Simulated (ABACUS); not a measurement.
Geometry relaxation of Ca (part 1 of 2)

- system: Ca (1 atom in the cell)
- method: Kohn-Sham DFT of a periodic cell, PBE, SPMS ONCV 1.0 PBE, no spin polarisation (ABACUS 3.10.1)

The structure derives from an entry of the Crystallography Open Database.

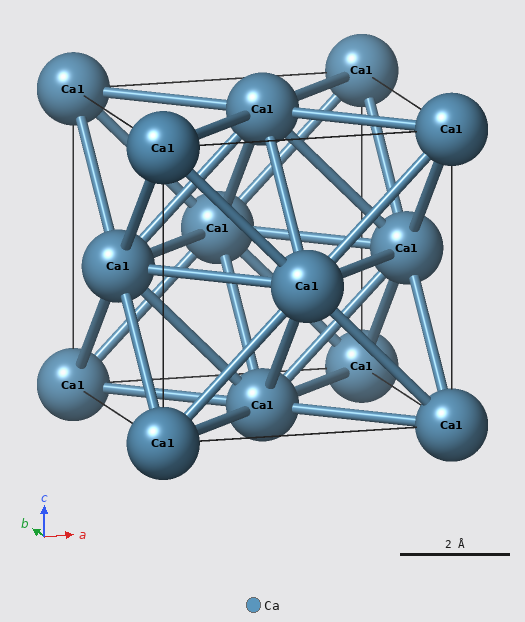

Fig. 1: The starting structure (ball-and-stick view of the cell 4 times as large as that of the calculation, set on its symmetry axes, seen slightly off an axis; atoms are numbered from 1 in the order of the input). Near neighbours in the crystal (not all of them lie inside the picture): Ca has 12 Ca at 3.95 Å.

Input:
```python
"""Relaxation by an ASE optimiser with ABACUS as a small file-based calculator."""
import re
import subprocess
import numpy as np
from ase.calculators.calculator import Calculator, all_changes
from ase.filters import FrechetCellFilter
from ase.io import read
from ase.optimize import LBFGS
from ase.stress import full_3x3_to_voigt_6_stress
from ase.units import Bohr, GPa

atoms = read("Ca.xyz")
atoms = atoms[(-atoms.numbers).argsort(kind="stable")]  # ABACUS lists atoms element by element
pseudo = {'Ca': '20_Ca_10_2.3_2.7_pbe_n_v1.0.upf'}
orbital = {'Ca': 'Ca_confined-atom_9au_3s2p2d.orb'}
magmoms = None
kmesh = [7, 7, 7]
params = {
    'suffix': 'Ca',
    'calculation': 'scf',
    'basis_type': 'lcao',
    'pseudo_dir': './',
    'orbital_dir': './',
    'symmetry': 1,
    'dft_functional': 'pbe',
    'ecutwfc': 100,
    'pseudo_rcut': 10,
    'nspin': 1,
    'nbands': 9,
    'ks_solver': 'genelpa',
    'smearing_method': 'fd',
    'smearing_sigma': 0.00367493,
    'scf_thr': 1e-07,
    'scf_nmax': 100,
    'mixing_type': 'broyden',
    'mixing_beta': 0.7,
    'cal_force': 1,
    'cal_stress': 1,
    'out_mul': 1,
}


def write_input(atoms):
    symbols = atoms.get_chemical_symbols()
    elements = list(dict.fromkeys(symbols))
    lines = ["ATOMIC_SPECIES"] + [f"{e} {atoms.get_masses()[symbols.index(e)]:.4f} {pseudo[e]}" for e in elements]
    if orbital:
        lines += ["", "NUMERICAL_ORBITAL"] + [orbital[e] for e in elements]
    lines += ["", "LATTICE_CONSTANT", f"{1 / Bohr:.10f}", "", "LATTICE_VECTORS"]
    lines += [" ".join(f"{x:.10f}" for x in v) for v in atoms.cell]
    lines += ["", "ATOMIC_POSITIONS", "Direct"]
    for e in elements:
        lines += ["", e, "0.0", str(symbols.count(e))]
        for i, p in enumerate(atoms.get_scaled_positions(wrap=False)):
            if symbols[i] == e:
                mag = "" if magmoms is None else " mag " + " ".join(str(x) for x in (magmoms[i] if isinstance(magmoms[i], list) else [magmoms[i]]))
                lines.append(" ".join(f"{x:.10f}" for x in p) + " 1 1 1" + mag)
    open("STRU", "w").write("\n".join(lines) + "\n")
    open("KPT", "w").write("K_POINTS\n0\nGamma\n%d %d %d 0 0 0\n" % tuple(kmesh))
    open("INPUT", "w").write("INPUT_PARAMETERS\n" + "".join(f"{k:<20s}{v}\n" for k, v in params.items()))


class Abacus(Calculator):
    implemented_properties = ["energy", "free_energy", "forces", "stress"]

    def calculate(self, atoms=None, properties=("energy",), system_changes=all_changes):
        super().calculate(atoms, properties, system_changes)
        write_input(self.atoms)
        subprocess.run(['mpirun', '-np', '4', 'abacus'], check=True)
        log = open("OUT.Ca/running_scf.log").read()
        if "charge density convergence is achieved" not in log:
            raise RuntimeError("SCF not converged")
        rows = lambda title, n: np.array([l.split()[-3:] for l in log.split(title)[-1].split("\n")[2:2 + n]], float)
        energy = float(re.findall(r"FINAL_ETOT_IS (\S+)", log)[-1])
        stress = -rows("TOTAL-STRESS", 3) / 10 * GPa  # ABACUS prints kbar, compression positive
        self.results = dict(energy=energy, free_energy=energy, forces=rows("TOTAL-FORCE", len(self.atoms)), stress=full_3x3_to_voigt_6_stress(stress))


atoms.calc = Abacus()
opt = LBFGS(FrechetCellFilter(atoms), logfile="opt.log", trajectory="relax.traj")
print("optimiser converged:", opt.run(fmax=0.01, steps=60))
```

File Ca.xyz:
```
1
Lattice="0.0000000000 2.7942000000 2.7942000000 2.7942000000 0.0000000000 2.7942000000 2.7942000000 2.7942000000 0.0000000000" Properties=species:S:1:pos:R:3 pbc="T T T"
Ca     0.0000000000      0.0000000000      0.0000000000
```

File INPUT:
```
INPUT_PARAMETERS
suffix              Ca
calculation         scf
basis_type          lcao
pseudo_dir          ./
orbital_dir         ./
symmetry            1
dft_functional      pbe
ecutwfc             100
pseudo_rcut         10
nspin               1
nbands              9
ks_solver           genelpa
smearing_method     fd
smearing_sigma      0.00367493
scf_thr             1e-07
scf_nmax            100
mixing_type         broyden
mixing_beta         0.7
cal_force           1
cal_stress          1
out_mul             1
```

File STRU:
```
ATOMIC_SPECIES
Ca 40.0780 20_Ca_10_2.3_2.7_pbe_n_v1.0.upf

NUMERICAL_ORBITAL
Ca_confined-atom_9au_3s2p2d.orb

LATTICE_CONSTANT
1.8897261258

LATTICE_VECTORS
0.0000000000 2.7583131179 2.7583131179
2.7583131179 0.0000000000 2.7583131179
2.7583131179 2.7583131179 0.0000000000

ATOMIC_POSITIONS
Direct

Ca
0.0
1
0.0000000000 0.0000000000 -0.0000000000 1 1 1
```

File KPT:
```
K_POINTS
0
Gamma
7 7 7 0 0 0
```

Run on 4 threads of AMD EPYC (Zen 4), 16 GiB of memory available, shared host.

Launch command:
```bash
OMP_NUM_THREADS=1 python run_abacus.py > log
```

Log:
```
ABACUS v3.10.1

               Atomic-orbital Based Ab-initio Computation at UStc

 ------------------------------------------------------------------------------------

 READING GENERAL INFORMATION
                           global_out_dir = OUT.Ca/
                           global_in_card = INPUT
                               pseudo_dir = ./
                              orbital_dir = ./
                                    DSIZE = 4
                                    GSIZE = 1

 READING UNITCELL INFORMATION
                                    ntype = 1
                  lattice constant (Bohr) = 1.88973
              lattice constant (Angstrom) = 1

 READING ATOM TYPE 1
                               atom label = Ca
                      L=0, number of zeta = 3
                      L=1, number of zeta = 2
                      L=2, number of zeta = 2
             number of atom for this type = 1

                        TOTAL ATOM NUMBER = 1
DIRECT COORDINATES
    atom                   x                   y                   z     mag                  vx                  vy                  vz
taud_Ca1            0.0000000000        0.0000000000        0.0000000000  0.0000        0.0000000000        0.0000000000        0.0000000000

                          Volume (Bohr^3) = 283.242
                             Volume (A^3) = 41.972

 Lattice vectors: (Cartesian coordinate: in unit of a_0)
                   +0            +2.75831            +2.75831
             +2.75831                  +0            +2.75831
             +2.75831            +2.75831                  +0
 Reciprocal vectors: (Cartesian coordinate: in unit of 2 pi/a_0)
             -0.18127            +0.18127            +0.18127
             +0.18127            -0.18127            +0.18127
             +0.18127            +0.18127            -0.18127
 The esolver type has been set to : ksdft_lcao

                PAO radial cut off (Bohr) = 10

 Read in pseudopotential file is 20_Ca_10_2.3_2.7_pbe_n_v1.0.upf
                     pseudopotential type = NC
          exchange-correlation functional = PBE
                 nonlocal core correction = 1
                        valence electrons = 10
                                     lmax = 2
                           number of zeta = 3
                     number of projectors = 6
                           L of projector = 0
                           L of projector = 0
                           L of projector = 1
                           L of projector = 1
                           L of projector = 2
                           L of projector = 2
     initial pseudo atomic orbital number = 5

 SETUP THE ELECTRONS NUMBER
            electron number of element Ca = 10
      total electron number of element Ca = 10
            AUTOSET number of electrons:  = 10
                           occupied bands = 5
                                   NLOCAL = 19
                                   NBANDS = 9
                                   NBANDS = 9
                                   NLOCAL = 19

%%%%%%%%%%%%%%%%%%%%%%%%%%%%%%%%%%%%%%%%%%%%%%%%%%%%%%%%%%%%%%%%%%%%%%%%%%%%%%%%%%%%%%%%%%%%%%%%%%%%%%%%%%
 Warning: the number of valence electrons in pseudopotential > 2 for Ca: [Ar] 4s2
 Pseudopotentials with additional electrons can yield (more) accurate outcomes, but may be less efficient.
 If you're confident that your chosen pseudopotential is appropriate, you can safely ignore this warning.
%%%%%%%%%%%%%%%%%%%%%%%%%%%%%%%%%%%%%%%%%%%%%%%%%%%%%%%%%%%%%%%%%%%%%%%%%%%%%%%%%%%%%%%%%%%%%%%%%%%%%%%%%%

 SETUP THE PLANE WAVE BASIS
 energy cutoff for charge/potential (unit:Ry) = 400
            fft grid for charge/potential = [ 48, 48, 48 ]
                        fft grid division = [ 4, 4, 4 ]
        big fft grid for charge/potential = [ 12, 12, 12 ]
                                     nbxx = 432
                                     nrxx = 27648

 SETUP PLANE WAVES FOR CHARGE/POTENTIAL
                    number of plane waves = 38421
                         number of sticks = 1507

 PARALLEL PW FOR CHARGE/POTENTIAL
     PROC   COLUMNS(POT)             PW
        1            376           9605
        2            377           9605
        3            377           9606
        4            377           9605
 --------------- sum -------------------
        4           1507          38421
                            number of |g| = 369
                                  max |g| = 36.1448
                                  min |g| = 0.0985767

----------- Double Check Mixing Parameters Begin ------------
mixing_type: broyden
mixing_beta: 0.7
mixing_gg0: 1
mixing_gg0_min: 0.1
mixing_ndim: 8
----------- Double Check Mixing Parameters End ------------

 LATTICE VECTORS: (CARTESIAN COORDINATE: IN UNIT OF A0)
                   +0            +2.75831            +2.75831
             +2.75831                  +0            +2.75831
             +2.75831            +2.75831                  +0
                       right hand lattice = 1
                                   NORM_A = 3.90084
                                   NORM_B = 3.90084
                                   NORM_C = 3.90084
                           ALPHA (DEGREE) = 60
                           BETA  (DEGREE) = 60
                           GAMMA (DEGREE) = 60

 The lattice vectors have been changed (STRU_SIMPLE.cif)

(for optimal symmetric configuration:)
                             BRAVAIS TYPE = 3
                     BRAVAIS LATTICE NAME = 03. Cubic F (face-centered)
                                    ibrav = 3
                                    IBRAV = 3
                                  BRAVAIS = FACE CENTERED CUBIC
                       LATTICE CONSTANT A = 5.51663
Original cell was already a primitive cell.
                        ROTATION MATRICES = 48
              PURE POINT GROUP OPERATIONS = 48
                   SPACE GROUP OPERATIONS = 48
                              POINT GROUP = O_h
               POINT GROUP IN SPACE GROUP = O_h

 SETUP K-POINTS
                                    nspin = 1
                   Input type of k points = Monkhorst-Pack(Gamma)
                                   nkstot = 343
                       right hand lattice = 1
(for reciprocal lattice: )
                             BRAVAIS TYPE = 2
                     BRAVAIS LATTICE NAME = 02. Cubic I (body-centered)
                                    ibrav = 2
                       right hand lattice = 1
(for k-lattice: )
                             BRAVAIS TYPE = 2
                     BRAVAIS LATTICE NAME = 02. Cubic I (body-centered)
                                    ibrav = 2
                       right hand lattice = 1
                        ROTATION MATRICES = 48
                               nkstot_ibz = 20
K-POINTS REDUCTION ACCORDING TO SYMMETRY
     IBZ    DIRECT_X    DIRECT_Y    DIRECT_Z  WEIGHT  ibz2bz
       1  0.00000000  0.00000000  0.00000000  0.0029       0
       2  0.14285714  0.14285714  0.14285714  0.0233       1
       3  0.28571429  0.28571429  0.28571429  0.0233       2
       4  0.42857143  0.42857143  0.42857143  0.0233       3
       5  0.14285714  0.14285714  0.00000000  0.0175       8
       6  0.28571429  0.14285714  0.28571429  0.0700       9
       7  0.42857143  0.28571429  0.42857143  0.0700      10
       8 -0.42857143  0.42857143  0.42857143  0.0700      11
       9  0.42857143  0.28571429  0.28571429  0.0700      12
      10  0.28571429  0.14285714  0.14285714  0.0350      13
      11  0.28571429  0.28571429  0.00000000  0.0175      16
      12  0.42857143  0.42857143  0.14285714  0.0700      17
      13 -0.28571429  0.42857143  0.42857143  0.0700      18
      14 -0.42857143  0.28571429  0.28571429  0.0350      19
      15  0.42857143  0.42857143  0.00000000  0.0175      24
      16 -0.14285714  0.42857143  0.42857143  0.0350      25
      17  0.42857143  0.28571429  0.14285714  0.0700      66
      18 -0.42857143  0.42857143  0.28571429  0.1399      67
      19 -0.42857143  0.42857143  0.14285714  0.0700      74
      20 -0.28571429  0.42857143  0.28571429  0.0700      75

                               nkstot now = 20
[... K-POINTS DIRECT COORDINATES: 20 rows ...]

           k-point number in this process = 20
       minimum distributed K point number = 20
[... stars of the k points ...]

[... K-POINTS CARTESIAN COORDINATES: 20 rows ...]

[... K-POINTS DIRECT COORDINATES: 20 rows ...]

 SETUP PLANE WAVES FOR WAVE FUNCTIONS
     energy cutoff for wavefunc (unit:Ry) = 100
              fft grid for wave functions = [ 48, 48, 48 ]
                    number of plane waves = 6183
                         number of sticks = 439

 PARALLEL PW FOR WAVE FUNCTIONS
     PROC   COLUMNS(POT)             PW
        1            110           1546
        2            109           1546
        3            110           1545
        4            110           1546
 --------------- sum -------------------
        4            439           6183

 SET NONLOCAL PSEUDOPOTENTIAL PROJECTORS
 max number of nonlocal projetors among all species is 6

 -------------------------------------------
 SELF-CONSISTENT
 -------------------------------------------

 SETUP SEARCHING RADIUS FOR PROGRAM TO SEARCH ADJACENT ATOMS
                  longest orb rcut (Bohr) = 9
   longest nonlocal projector rcut (Bohr) = 2.7
                     search radius (Bohr) = 23.4
              searching radius is (Bohr)) = 23.4
         searching radius unit is (Bohr)) = 1.89
                         PeriodicBoundary = 1
                        Radius(unit:lat0) = 12.4
                                   glayer = [ 5, 5, 5 ]
                             glayer_minus = [ 4, 4, 4 ]

Find the coordinate range of the input atom(unit:lat0).
                                  min_tau = [ -22.1, -22.1, -22.1 ]
                                  max_tau = [ 22.1, 22.1, 22.1 ]
                                BoxNumber = [ 9, 9, 9 ]
```
